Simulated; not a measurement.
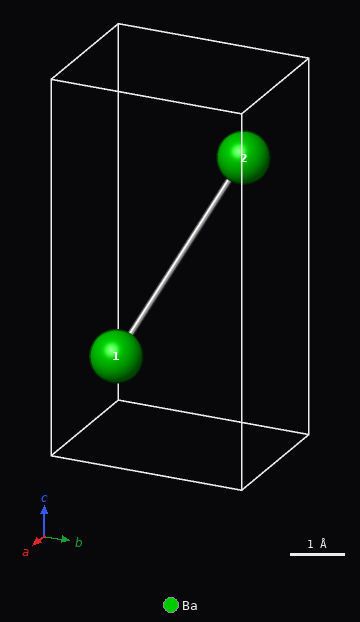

*The structure (ball-and-stick view of the cell of the calculation, seen slightly off an axis; atoms are numbered from 1 in the order of the input).*

Near neighbours in the crystal (not all of them lie inside the picture): Ba has 8 Ba at 4.37 to 4.41 Å.

Ba: single-point calculation

- system: Ba (Cmcm, 2 atoms in the cell)
- method: DFT PBEsol, scalar-relativistic, plane waves, PAW, no spin polarisation

The structure derives from a Materials Project entry. Figures and captions count atoms from 1; the log counts them from 0 in places.

Input:
```yaml
crystal:
  lattice:
    - [3.59177373, -2.51690423, 0.0]
    - [3.59177373, 2.51690423, 0.0]
    - [0.0, 0.0, 7.19004518]
  atoms:
    - { symbol: Ba, position: [0.74677397, 0.25322603, 0.25] }
    - { symbol: Ba, position: [0.25322603, 0.74677397, 0.75] }
basis:
  ecutwfc: 420
  fft_grid_basis: typed
kpoints:
  mp_grid: { grid: [8, 8, 6] }
hamiltonian:
  xc: pbesol
scf:
  occupations: { method: gaussian, width: 0.05 }
output:
  forces: true
  stress: true
  eigenvalues: true
  bader: true
  write_density: true
  volumetric_format: npy
```

Hardware: 1 thread of Intel Xeon (Granite Rapids), 128 GiB of memory available, shared host.

Launched with:
```bash
dft run input.yaml --threads 1 --pin off --max-ram 2560MiB --backend cpu --events-out ev --progress --plain --runs-dir out
```

Log:
```
Engine: dft, x86_64-unknown-linux-gnu
Pseudopotentials: kind: paw
Pseudopotential: Ba, paw, valence charge 10, recommended cutoff 420 eV (normal), Ba.paw
Functional definition: PBEsol
  exchange = pbesol_x
  correlation = pbesol_c
Crystal: 2 atoms, lattice volume = 129.998 Å³
Basis set: ecut = 420 eV, 2537 PW (Γ), exchange–correlation on 60×60×100 points (8 copies of the dense FFT grid, shifted against one another)
Bands: 14, of which v1, the nominal top of the filled ones, is band 10 counted from 1 (9 counted from 0)
Symmetry: 8 space group operations
Space group: Cmcm (ITA 63), of the structure as read, at distance tolerance 5.1e-5 Å
k-points: 84 of 384
Non-local potential: Ba, projectors of the file, l = 0: 3, l = 1: 2, l = 2: 2, l = 3: 2
PAW form: soft (Blöchl's): semilocal exchange-correlation on the pseudo side does not see the compensation charge
PAW frozen core: Ba, regenerated for the run's functional, and the local potential with it (the file was generated under x = pbe(κ = 0.804, μ = 0.2195149727645171), c = pbe(β = 0.06672455060314922))
PAW one-centre angular grid: Ba, 194 points (default); XC on 64 Gauss nodes
Initial density: superposition of atomic densities (neutral atoms: chi_scale 0, normalization atom), corrected by the library's trained network
Initial wavefunctions: pseudopotential atomic-orbital guess
Functional: x = pbesol(κ = 0.804, μ = 0.12345679012345678), c = pbesol(β = 0.046)
SCF iter   1: F=—  HF=-11725.183523 eV  |F-HF|=—  |Δ(HF+E_count)|=         —  Δρ=1.51e-3  dr2=2.63e-3  ethr=1.77e-3  ⟨swp⟩=6.6  Hψ=7928  notcnv=0
preconditioner: auto → Kerker (q_TF=auto, 1.997 Å⁻¹)  [metal: Δε(μ)=0.018 eV  Ē_g=1.654 eV  σ=0.050 eV  W_gap=0.20  n_scr=22 (ndim 8)  ℏωp=6.5 eV  f_vac=0.000  D(μ)=1.72/eV (n_scr^D=6)]
SCF iter   2: F=—  HF=-11725.183592 eV  |F-HF|=—  |Δ(HF+E_count)|=   6.91e-5  Δρ=9.43e-4  dr2=1.20e-3  ethr=1.31e-5  ⟨swp⟩=2.0  Hψ=2458  notcnv=0  defer=1
SCF iter   3: F=—  HF=-11725.183579 eV  |F-HF|=—  |Δ(HF+E_count)|=   1.36e-5  Δρ=1.40e-4  dr2=2.90e-5  ethr=6.00e-6  ⟨swp⟩=2.0  Hψ=1341  notcnv=0  defer=1
SCF iter   4: F=—  HF=-11725.183585 eV  |F-HF|=—  |Δ(HF+E_count)|=   6.40e-6  Δρ=4.73e-5  dr2=1.76e-6  ethr=1.45e-7  ⟨swp⟩=2.2  Hψ=1866  notcnv=0  defer=1
iter 5 did not close the SCF: its close was put off for the readings that it lacked (scf_convergence_deferred on its scf_iter line)
SCF iter   5: F=-11725.183587 eV  HF=-11725.183587 eV  |F-HF|=7.51e-8  |Δ(HF+E_count)|=   1.89e-6  Δρ=8.12e-6  dr2=9.03e-8  ethr=8.79e-9  ⟨swp⟩=2.9  Hψ=1963  notcnv=0  defer=1
SCF iter   6: F=-11725.183587 eV  HF=-11725.183587 eV  |F-HF|=2.34e-9  |Δ(HF+E_count)|=   7.99e-8  Δρ=1.71e-6  dr2=4.06e-9  ethr=4.52e-10  ⟨swp⟩=4.0  Hψ=6255  notcnv=0
SCF 1 converged in 6 iterations: F = -11725.183587 eV  dr2 = 4.06e-9
  greatest PAW one-centre occupation: 0.959 electrons in one spin orbital (limit 2), on the Ba atom at site 1 (counted from 0), in its partial waves of l = 0
SCF converged after 6 iterations
Free energy (F): -11725.183587 eV
Harris-Foulkes:  -11725.183587 eV  (|F-HF|=2.34e-9)
Internal energy: -11725.181343 eV  (E = F + TS)
E sigma→0 (E₀):  -11725.182465 eV
Entropy (-TS):   -0.002244 eV (-1.122 meV/atom)
Fermi energy:    5.472444 eV
--- Per-component energies (eV) ---
  E_band       = -177.040830
  E_kinetic    = 332.077389
  E_local      = -772.467980  (includes V_loc(G=0)·N_el)
  E_nonlocal   = 116.755756
  E_hartree    = 243.186877
  E_xc         = -329.684048
  E_vxc        = -265.891580  (∫ρ·V_xc dr)
  E_paw        = -10280.897339  (= ΣΔE_a)
  E_vpaw       = -73.888450  (= ΣTr[D̂ρ^β])
  E_aug_tail   = -0.000004  (compensation charges beyond the density's cutoff)
  E_ewald      = -1034.454861
  E_core_change = 0.302866  (= ΣΔE_core)
  E_smearing   = -0.002244  (= −TS)
  E_closure    = -0.000000  (closes the sum)
  Σ components = -11725.183587   (vs F -11725.183587, Δ=0.00e0)
--- Forces (eV/Å), atoms counted from 1 ---
  atom   1  Ba     0.00000000    -0.02057812     0.00000000
  atom   2  Ba     0.00000000     0.02057812     0.00000000
  max |Σ_I F_I| component: 0.00e0 eV/Å
--- Stress (GPa, compression-positive) ---
       -0.944274       0.000000       0.000000
        0.000000      -0.931631       0.000000
        0.000000       0.000000      -0.902682
  P = ⅓ Tr σ = -0.9262 GPa (-9.262 kbar)
--- Band table (eV; the first three rows and the last of 84) ---
  k-point 0: bands = ["-23.4149", "-23.3774", "-8.7762", "-8.4900", "-8.3580", "-8.3576", "-8.3566", "-8.3558", "2.7502", "4.6105", "6.2183", "6.6243", "7.2427", "7.2940"]
  k-point 1: bands = ["-23.4124", "-23.3799", "-8.7498", "-8.4813", "-8.3859", "-8.3657", "-8.3580", "-8.3576", "2.8749", "4.5316", "6.2710", "6.4910", "7.1826", "7.1887"]
  k-point 2: bands = ["-23.4056", "-23.3868", "-8.6766", "-8.4683", "-8.4556", "-8.3905", "-8.3579", "-8.3576", "3.2257", "4.2276", "6.3968", "6.4240", "6.9366", "6.9397"]
  k-point 83: bands = ["-23.3630", "-23.3630", "-8.7176", "-8.7176", "-8.5696", "-8.5696", "-8.5070", "-8.5070", "5.2764", "5.2764", "5.6581", "5.6581", "7.2186", "7.2186"]
--- Bader charges: 2 sites ---
  site symbol  charge [e]  shift [e]
     0     Ba      0.0000     0.0000
     1     Ba      0.0000     0.0000
  estimated error of the sums over rays = 5.3e-5 e
```

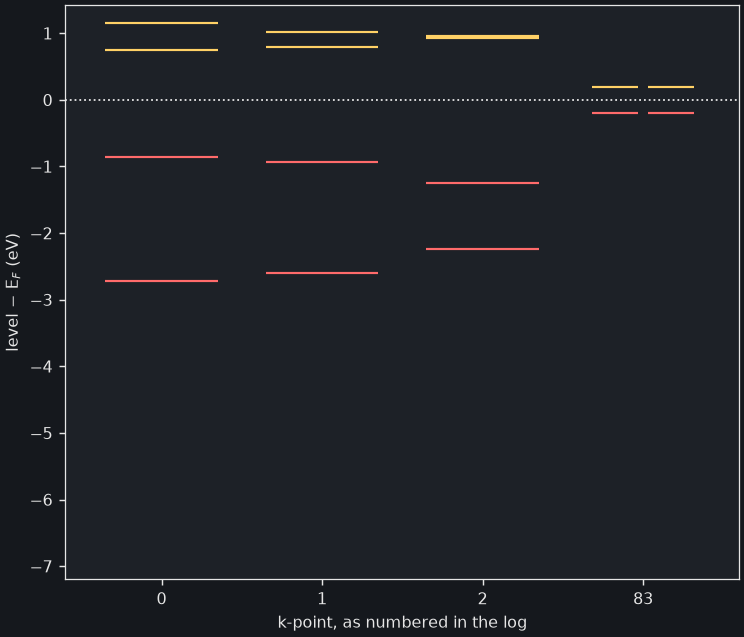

*Kohn–Sham levels near the Fermi level (dotted) at the few k-points that the log prints; levels within 0.02 eV of each other stand side by side.*

The system is metallic on the full mesh.

Summary:

- outcome: converged
- space group (tolerance 0.01 Å): Cmcm (63)
- electrons treated: 20
- free energy: −11725.1836 eV
- Fermi energy: 5.472 eV
- gap on the k-point mesh: none (metallic)
- pressure: −0.93 GPa
- largest force (length of the vector): 0.021 eV/Å
- wall time: 18 s
- peak memory: 0.47 GiB
